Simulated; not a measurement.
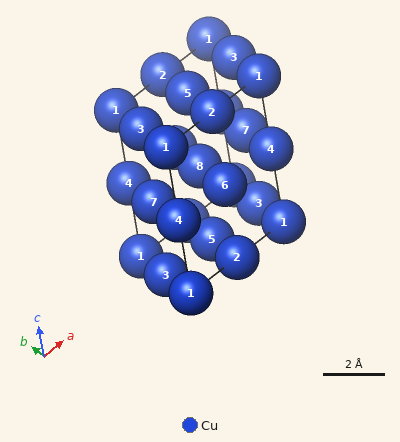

The structure as given in the input (spheres-only view of the cell of the calculation, seen slightly off an axis; atoms are numbered from 1 in the order of the input). An atom can appear more than once, as a periodic image.

## Geometry relaxation of Cu

System: Cu (Fm-3m, 8 atoms in the cell).
Method: DFT r2SCAN, scalar-relativistic, plane waves, PAW, no spin polarisation.

The structure derives from a Materials Project entry. It belongs to a series of runs on one base structure; here: 8 of 8 Ag sites taken by Cu, cell and atoms relaxed. Figures and captions count atoms from 1; the log counts them from 0 in places.

Output:
```
Engine: dft, x86_64-unknown-linux-gnu
Pseudopotentials: kind: paw
Pseudopotential: Cu, paw, valence charge 19, recommended cutoff 500 eV (meta_gga), Cu.paw
Functional definition: r2SCAN
  parameter k0 = 0.174
  parameter k1 = 0.065
  parameter a1 = 4.9479
  exchange = r2scan_x(k0 = k0, k1 = k1, a1 = a1)
  correlation = r2scan_c
Crystal: 8 atoms, lattice volume = 91.509 Å³
Basis set: ecut = 500 eV, 2277 PW (Γ), exchange–correlation on 160×160×160 points (64 copies of the dense FFT grid, shifted against one another)
Bands: 92, of which v1, the nominal top of the filled ones, is band 76 counted from 1 (75 counted from 0)
Symmetry: 384 space group operations
Space group: Fm-3m (ITA 225), of the structure as read, at distance tolerance 4.5e-5 Å
k-points: 29 of 512
Non-local potential: Cu, projectors of the file, l = 0: 3, l = 1: 2, l = 2: 3, l = 3: 1
PAW form: soft (Blöchl's): semilocal exchange-correlation on the pseudo side does not see the compensation charge
PAW frozen core: Cu, regenerated for the run's functional (the file was generated under x = pbe(κ = 0.804, μ = 0.2195149727645171), c = pbe(β = 0.06672455060314922))
PAW one-centre angular grid: Cu, 590 points (default); XC on 160 Gauss nodes
Initial density: superposition of atomic densities (neutral atoms: chi_scale 0, normalization atom), corrected by the library's trained network
Initial wavefunctions: pseudopotential atomic-orbital guess
Functional: x = r2scan, c = r2scan; τ floored in thin density (d = 2e-4 eV/Å³)
SCF iter   1: F=—  HF=-53050.058338 eV  |F-HF|=—  |Δ(HF+E_count)|=         —  Δρ=4.09e-2  dr2=8.36e-1  dr2_τ=6.08e-3  ethr=1.77e-3  ⟨swp⟩=4.8  Hψ=8566  notcnv=0  defer=77
preconditioner: auto → Kerker (q_TF=auto, 2.969 Å⁻¹)  [metal: Δε(μ)=0.068 eV  Ē_g=11.309 eV  σ=0.100 eV  W_gap=0.36  n_scr=50 (ndim 8)  ℏωp=36.4 eV  f_vac=0.000  D(μ)=2.57/eV (n_scr^D=14)]
SCF iter   2: F=—  HF=-53049.966714 eV  |F-HF|=—  |Δ(HF+E_count)|=   9.16e-2  Δρ=1.08e-2  dr2=3.62e-2  dr2_τ=9.97e-3  ethr=5.50e-4  ⟨swp⟩=2.0  Hψ=4481  notcnv=0  defer=262
SCF iter   3: F=—  HF=-53049.920338 eV  |F-HF|=—  |Δ(HF+E_count)|=   4.64e-2  Δρ=9.54e-3  dr2=5.55e-2  dr2_τ=3.49e-4  ethr=2.38e-5  ⟨swp⟩=2.0  Hψ=4812  notcnv=0  defer=262
SCF iter   4: F=—  HF=-53049.906206 eV  |F-HF|=—  |Δ(HF+E_count)|=   1.41e-2  Δρ=1.64e-3  dr2=2.11e-3  dr2_τ=1.15e-4  ethr=2.38e-5  ⟨swp⟩=1.4  Hψ=3085  notcnv=0  defer=259
SCF iter   5: F=—  HF=-53049.907305 eV  |F-HF|=—  |Δ(HF+E_count)|=   1.10e-3  Δρ=6.87e-4  dr2=3.69e-4  dr2_τ=6.00e-6  ethr=1.39e-6  ⟨swp⟩=2.0  Hψ=3684  notcnv=0  defer=259
SCF iter   6: F=—  HF=-53049.907313 eV  |F-HF|=—  |Δ(HF+E_count)|=   7.28e-6  Δρ=1.22e-4  dr2=1.28e-5  dr2_τ=1.29e-7  ethr=2.43e-7  ⟨swp⟩=2.0  Hψ=3573  notcnv=0  defer=259
SCF iter   7: F=—  HF=-53049.907301 eV  |F-HF|=—  |Δ(HF+E_count)|=   1.14e-5  Δρ=4.22e-5  dr2=1.15e-6  dr2_τ=8.04e-9  ethr=8.43e-9  ⟨swp⟩=2.0  Hψ=3654  notcnv=0  defer=259
SCF iter   8: F=-53049.907302 eV  HF=-53049.907302 eV  |F-HF|=3.76e-8  |Δ(HF+E_count)|=   3.60e-7  Δρ=1.07e-5  dr2=6.96e-8  dr2_τ=2.03e-10  ethr=6.58e-11  ⟨swp⟩=7.1  Hψ=12234  notcnv=0
SCF 1 converged in 8 iterations: F = -53049.907302 eV  dr2 = 6.96e-8
  greatest PAW one-centre occupation: 1.000 electrons in one spin orbital (limit 2), on the Cu atom at site 7 (counted from 0), in its partial waves of l = 0
relax step   1: F+E_penalty+E_count = -53049.90730162 eV  Δ(F+E_penalty+E_count) = +0.000e0 eV  max|allowed force component| = 3.317e-28 eV/Å  Δτ_max = 0.0000 Å  P = +0.113 GPa  Ω = 91.509 Å³  (8 SCF iters, dr2 threshold 1.00e-7 eV, accepted)
Initial density: handed on by an earlier stage of this run
Initial wavefunctions: pseudopotential atomic-orbital guess (no wavefunctions were taken with the density)
iter 1 solved again at ethr=1.31e-9 eV; its pass at ethr=3.10e-3 eV (dr2=1.99e-6 eV) is discarded
SCF iter   1: F=—  HF=-53049.907302 eV  |F-HF|=—  |Δ(HF+E_count)|=         —  Δρ=1.05e-5  dr2=6.69e-8  dr2_τ=1.98e-10  ethr=1.31e-9  ⟨swp⟩=4.1  Hψ=17216  notcnv=0
preconditioner: auto → Kerker (q_TF=auto, 2.969 Å⁻¹)  [metal: Δε(μ)=0.081 eV  Ē_g=11.131 eV  σ=0.100 eV  W_gap=0.41  n_scr=50 (ndim 8)  ℏωp=36.4 eV  f_vac=0.000  D(μ)=2.43/eV (n_scr^D=14)]
SCF iter   2: F=—  HF=-53049.907302 eV  |F-HF|=—  |Δ(HF+E_count)|=   5.03e-9  Δρ=3.77e-6  dr2=4.05e-9  dr2_τ=8.21e-10  ethr=4.40e-11  ⟨swp⟩=2.0  Hψ=4233  notcnv=0
SCF iter   3: F=—  HF=-53049.907302 eV  |F-HF|=—  |Δ(HF+E_count)|=  9.39e-10  Δρ=3.73e-6  dr2=9.43e-9  dr2_τ=6.85e-11  ethr=1.00e-12  ⟨swp⟩=6.2  Hψ=11294  notcnv=0
SCF iter   4: F=-53049.907302 eV  HF=-53049.907302 eV  |F-HF|=6.62e-10  |Δ(HF+E_count)|=   1.67e-9  Δρ=9.04e-7  dr2=4.08e-10  dr2_τ=2.10e-11  ethr=1.00e-12  ⟨swp⟩=2.1  Hψ=8634  notcnv=0
SCF 2 converged in 4 iterations: F = -53049.907302 eV  dr2 = 4.08e-10
relax step   2: F+E_penalty+E_count = -53049.90730166 eV  Δ(F+E_penalty+E_count) = -4.040e-8 eV  max|allowed force component| = 2.672e-28 eV/Å  Δτ_max = 0.0000 Å  P = +0.114 GPa  Ω = 91.509 Å³  stress off target by 1.14e-1 GPa  SCF on the basis re-selected at this cell (its energy is not comparable with the rows above)  (4 SCF iters)
```

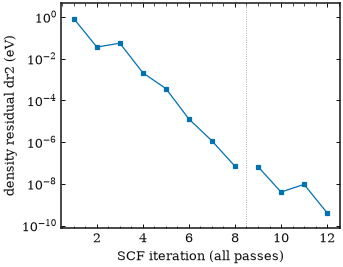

Convergence of the self-consistent field: density residual dr2 against the SCF iteration. The dotted lines part the SCF passes of the relaxation: geometry steps, rejected trials and re-solves on a re-selected basis. The passes take 8 and 4 iterations.

```
basis re-selected at this cell: Δ(F+E_penalty+E_count) = -4.040e-8 eV, ΔP = +0.000 GPa vs the last step (what re-selecting the basis moved, of the pressure what is left beyond the Pulay correction that the steps carried, after the strain that the cell walked since its last selection, with what the two solves' SCF thresholds leave and, on support functions, any second-order correction that the steps lacked; it is no measure of the basis error at this ecutwfc). This SCF's stress stands 1.14e-1 GPa from its target on what of the cell is left free (relax.cell.stress_tol is 1.50e-1 GPa) and its largest allowed force component is 2.67e-28 eV/Å (relax.f_tol is 1.50e-2 eV/Å): within both
SCF converged after 4 iterations
Free energy (F): -53049.907302 eV
Harris-Foulkes:  -53049.907302 eV  (|F-HF|=6.62e-10)
Internal energy: -53049.895172 eV  (E = F + TS)
E sigma→0 (E₀):  -53049.901237 eV
Entropy (-TS):   -0.012129 eV (-1.516 meV/atom)
Fermi energy:    17.223865 eV
--- Per-component energies (eV) ---
  E_band       = -2997.408456
  E_kinetic    = 2400.336149
  E_local      = -32015.249551  (includes V_loc(G=0)·N_el)
  E_nonlocal   = 3162.959618
  E_hartree    = 14155.249595
  E_xc         = -671.497092
  E_vxc        = -999.051638  (∫ρ·V_xc dr)
  E_paw        = -13424.937507  (= ΣΔE_a)
  E_vpaw       = -3928.845736  (= ΣTr[D̂ρ^β])
  E_aug_tail   = 0.001233  (compensation charges beyond the density's cutoff)
  E_vtau       = 71.940645  (kinetic-family band-sum trace: ∫τ·v_τ [+ j·A + Jᵃ·Aᵃ] dr)
  E_ewald      = -26654.348753
  E_core_change = -2.408864  (= ΣΔE_core)
  E_smearing   = -0.012129  (= −TS)
  E_closure    = -0.000000  (closes the sum)
  Σ components = -53049.907302   (vs F -53049.907302, Δ=0.00e0)
--- Forces (eV/Å), atoms counted from 1 ---
  atom   1  Cu     0.00000000    -0.00000000    -0.00000000
  atom   2  Cu     0.00000000     0.00000000     0.00000000
  atom   3  Cu     0.00000000     0.00000000     0.00000000
  atom   4  Cu     0.00000000    -0.00000000    -0.00000000
  atom   5  Cu     0.00000000     0.00000000    -0.00000000
  atom   6  Cu     0.00000000     0.00000000    -0.00000000
  atom   7  Cu     0.00000000     0.00000000     0.00000000
  atom   8  Cu     0.00000000     0.00000000    -0.00000000
  max |Σ_I F_I| component: 3.61e-27 eV/Å
--- Stress (GPa, compression-positive) ---
        0.113683      -0.000000      -0.000000
       -0.000000       0.113683       0.000000
        0.000000      -0.000000       0.113683
  P = ⅓ Tr σ = 0.1137 GPa (1.137 kbar)
--- Band table (eV; the first three rows and the last of 29) ---
  k-point 0: bands = ["-99.2586", "-99.2424", "-99.2424", "-99.2424", "-99.2424", "-99.2371", "-99.2371", "-99.2371", "-55.1368", "-55.1368", "-55.1368", "-55.1368", "-55.1306", "-55.1306", "-55.1306", "-55.0595", "-55.0595", "-55.0595", "-55.0595", "-55.0595", "-55.0595", "-55.0306", "-55.0306", "-55.0306", "-55.0306", "-55.0306", "-55.0306", "-55.0306", "-55.0306", "-55.0120", "-55.0120", "-55.0120", "7.2727", "11.8284", "11.8284", "11.8284", "11.8284", "12.0031", "12.0031", "12.0031", "12.5160", "12.5160", "12.5160", "13.9971", "13.9971", "13.9971", "13.9971", "13.9971", "13.9971", "13.9971", "13.9971", "14.0487", "14.0487", "14.0487", "14.9125", "14.9125", "15.5019", "15.5019", "15.5019", "15.5372", "15.5372", "15.5372", "15.5372", "15.5372", "15.5372", "15.5372", "15.5372", "15.7011", "15.7011", "15.7011", "15.7011", "15.7011", "15.7011", "16.0739", "16.0739", "16.0739", "16.0739", "18.7753", "18.7753", "18.7753", "21.3892", "21.3892", "21.3892", "21.3892", "24.9073", "24.9073", "24.9073", "31.1951", "31.1951", "31.1951", "31.1951", "31.1951"]
  k-point 1: bands = ["-99.2580", "-99.2431", "-99.2422", "-99.2422", "-99.2422", "-99.2373", "-99.2373", "-99.2373", "-55.1347", "-55.1347", "-55.1347", "-55.1320", "-55.1282", "-55.1282", "-55.1282", "-55.0611", "-55.0611", "-55.0611", "-55.0584", "-55.0584", "-55.0584", "-55.0335", "-55.0335", "-55.0335", "-55.0317", "-55.0317", "-55.0317", "-55.0299", "-55.0299", "-55.0168", "-55.0127", "-55.0127", "7.4244", "11.7346", "11.9008", "11.9008", "11.9008", "12.0511", "12.0511", "12.0511", "12.5581", "12.5581", "12.5581", "13.9415", "13.9415", "13.9415", "14.0151", "14.0174", "14.0174", "14.0486", "14.0486", "14.0486", "14.0776", "14.0776", "14.9010", "14.9010", "14.9942", "14.9942", "14.9942", "15.4405", "15.4555", "15.4555", "15.4555", "15.4902", "15.4902", "15.5010", "15.5010", "15.5010", "15.5403", "15.5403", "15.5403", "15.6726", "15.6726", "15.6726", "16.6509", "16.6509", "16.6509", "18.7348", "18.7348", "18.7348", "21.5545", "21.5545", "21.5545", "22.4032", "25.3601", "25.3601", "25.3601", "30.1292", "30.1292", "30.1292", "31.4133", "31.4133"]
  k-point 2: bands = ["-99.2563", "-99.2448", "-99.2417", "-99.2417", "-99.2417", "-99.2379", "-99.2379", "-99.2379", "-55.1292", "-55.1292", "-55.1292", "-55.1221", "-55.1221", "-55.1221", "-55.1186", "-55.0647", "-55.0647", "-55.0647", "-55.0553", "-55.0553", "-55.0553", "-55.0415", "-55.0415", "-55.0415", "-55.0348", "-55.0348", "-55.0348", "-55.0304", "-55.0279", "-55.0279", "-55.0148", "-55.0148", "7.8730", "11.3517", "12.1022", "12.1022", "12.1022", "12.1891", "12.1891", "12.1891", "12.6771", "12.6771", "12.6771", "13.7686", "13.7686", "13.7686", "13.9263", "14.0732", "14.0732", "14.1488", "14.1488", "14.1982", "14.1982", "14.1982", "14.3818", "14.3818", "14.3818", "14.4391", "14.8813", "14.8813", "15.0070", "15.0070", "15.0070", "15.2899", "15.2899", "15.2899", "15.3610", "15.3610", "15.5495", "15.5495", "15.5495", "15.6310", "15.6310", "15.6310", "17.3556", "17.3556", "17.3556", "18.6346", "18.6346", "18.6346", "22.0880", "22.0880", "22.0880", "24.6424", "26.5773", "26.5773", "26.5773", "28.1897", "28.1897", "28.1897", "32.0498", "32.0498"]
  k-point 28: bands = ["-99.2463", "-99.2463", "-99.2463", "-99.2463", "-99.2387", "-99.2387", "-99.2387", "-99.2387", "-55.1022", "-55.1022", "-55.1022", "-55.1022", "-55.0864", "-55.0864", "-55.0864", "-55.0864", "-55.0857", "-55.0857", "-55.0857", "-55.0857", "-55.0464", "-55.0464", "-55.0464", "-55.0464", "-55.0445", "-55.0445", "-55.0445", "-55.0445", "-55.0294", "-55.0294", "-55.0294", "-55.0294", "10.8358", "10.8358", "10.8358", "10.8358", "13.0089", "13.0089", "13.0089", "13.0089", "13.2466", "13.2466", "13.2466", "13.2466", "13.3430", "13.3430", "13.3430", "13.3430", "13.4992", "13.4992", "13.4992", "13.4992", "14.0207", "14.0207", "14.0207", "14.0207", "14.7698", "14.7698", "14.7698", "14.7698", "14.7917", "14.7917", "14.7917", "14.7917", "14.8155", "14.8155", "14.8155", "14.8155", "15.3940", "15.3940", "15.3940", "15.3940", "15.6663", "15.6663", "15.6663", "15.6663", "19.8738", "19.8738", "19.8738", "19.8738", "24.8610", "24.8610", "24.8610", "24.8610", "27.0570", "27.0570", "27.0570", "27.0570", "31.3463", "31.3463", "31.3463", "31.3463"]
--- Relaxed structure (1 steps of the walk, 1 accepted, 1 SCFs on fresh bases) ---
  F+E_penalty+E_count = -53049.90730166 eV   max|allowed force component| = 2.672e-28 eV/Å   (the final SCF, on the basis selected at the relaxed cell)
  cell:  # Å, volume = 91.5085 Å³
    - [-3.5766561691, 3.5766561691, 0.0]
    - [-3.5766561691, 0.0, 3.5766561691]
    - [0.0, 3.5766561691, 3.5766561691]
  atoms:
    - { symbol: Cu, position: [0.0, 0.0, 0.0] }
    - { symbol: Cu, position: [0.5000000000000001, 0.0, 0.0] }
    - { symbol: Cu, position: [0.0, 0.5000000000000001, 0.0] }
    - { symbol: Cu, position: [0.0, 0.0, 0.5000000000000001] }
    - { symbol: Cu, position: [0.5000000000000002, 0.5000000000000001, 0.0] }
    - { symbol: Cu, position: [0.5000000000000002, 0.0, 0.5000000000000001] }
    - { symbol: Cu, position: [0.0, 0.5000000000000001, 0.5000000000000001] }
    - { symbol: Cu, position: [0.5000000000000001, 0.5000000000000001, 0.5000000000000001] }
```

Trajectory as extended XYZ (Å, eV, eV/Å), 2 frames, from step=1 to step=2:
```
8
Lattice="-3.5767 3.5767 0.0000 -3.5767 0.0000 3.5767 0.0000 3.5767 3.5767" Properties=species:S:1:pos:R:3:forces:R:3 step=1 energy=-53049.90730 pressure_GPa=0.11
Cu    0.0000    0.0000    0.0000    0.0000   0.0000   0.0000
Cu   -1.7883    1.7883    0.0000    0.0000   0.0000   0.0000
Cu   -1.7883    0.0000    1.7883    0.0000   0.0000   0.0000
Cu    0.0000    1.7883    1.7883    0.0000   0.0000   0.0000
Cu   -3.5767    1.7883    1.7883    0.0000   0.0000   0.0000
Cu   -1.7883    3.5767    1.7883    0.0000   0.0000   0.0000
Cu   -1.7883    1.7883    3.5767    0.0000   0.0000   0.0000
Cu   -3.5767    3.5767    3.5767    0.0000   0.0000   0.0000
8
Lattice="-3.5767 3.5767 0.0000 -3.5767 0.0000 3.5767 0.0000 3.5767 3.5767" Properties=species:S:1:pos:R:3:forces:R:3 step=2 energy=-53049.90730 pressure_GPa=0.11
Cu    0.0000    0.0000    0.0000    0.0000   0.0000   0.0000
Cu   -1.7883    1.7883    0.0000    0.0000   0.0000   0.0000
Cu   -1.7883    0.0000    1.7883    0.0000   0.0000   0.0000
Cu    0.0000    1.7883    1.7883    0.0000   0.0000   0.0000
Cu   -3.5767    1.7883    1.7883    0.0000   0.0000   0.0000
Cu   -1.7883    3.5767    1.7883    0.0000   0.0000   0.0000
Cu   -1.7883    1.7883    3.5767    0.0000   0.0000   0.0000
Cu   -3.5767    3.5767    3.5767    0.0000   0.0000   0.0000
```

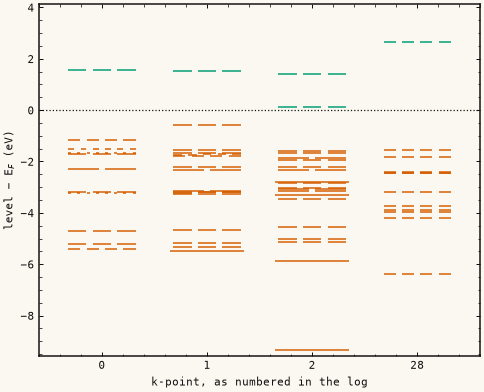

Kohn–Sham levels near the Fermi level (dotted) at the few k-points that the log prints; levels within 0.02 eV of each other stand side by side. The system is metallic on the full mesh.

This output came from the following input.

Input:
```yaml
crystal:
  lattice:
    - [-3.5766561691, 3.5766561691, 0.0]
    - [-3.5766561691, 0.0, 3.5766561691]
    - [0.0, 3.5766561691, 3.5766561691]
  atoms:
    - { symbol: Cu, position: [0.0, 0.0, 0.0] }
    - { symbol: Cu, position: [0.5, 0.0, 0.0] }
    - { symbol: Cu, position: [0.0, 0.5, 0.0] }
    - { symbol: Cu, position: [0.0, 0.0, 0.5] }
    - { symbol: Cu, position: [0.5, 0.5, 0.0] }
    - { symbol: Cu, position: [0.5, 0.0, 0.5] }
    - { symbol: Cu, position: [0.0, 0.5, 0.5] }
    - { symbol: Cu, position: [0.5, 0.5, 0.5] }
basis:
  ecutwfc: 500
kpoints:
  mp_grid: { grid: [8, 8, 8] }
hamiltonian:
  xc: r2scan
scf:
  occupations: { method: gaussian, width: 0.1 }
output:
  forces: true
  stress: true
  eigenvalues: true
relax:
  adjacent_minimum: "off"
  f_tol: 0.015
  max_steps: 60
  cell: { stress_tol: 0.15 }
```

Command:
```bash
dft run input.yaml --threads 1 --pin off --max-ram 2560MiB --backend cpu --events-out ev --progress --plain --runs-dir out
```

Summary:

```json
{"quantity": "outcome", "value": "converged"}
{"quantity": "space group (tolerance 0.01 Å)", "value": "Fm-3m (225)"}
{"quantity": "electrons treated", "value": "152"}
{"quantity": "free energy", "value": "−53049.9073 eV"}
{"quantity": "Fermi energy", "value": "17.224 eV"}
{"quantity": "gap on the k-point mesh", "value": "none (metallic)"}
{"quantity": "pressure", "value": "0.11 GPa"}
{"quantity": "final volume", "value": "91.51 Å³"}
{"quantity": "largest force (length of the vector) at the end", "value": "under 0.001 eV/Å"}
{"quantity": "final cell", "value": "a = 5.058 Å, b = 5.058 Å, c = 5.058 Å, α = 60.00°, β = 60.00°, γ = 60.00°"}
{"quantity": "hardware", "value": "1 thread of Intel Xeon @ 2.50GHz (Skylake/Cascade Lake), 189 GiB of memory available, shared host"}
{"quantity": "wall time", "value": "1.8 min"}
{"quantity": "peak memory", "value": "0.79 GiB"}
```
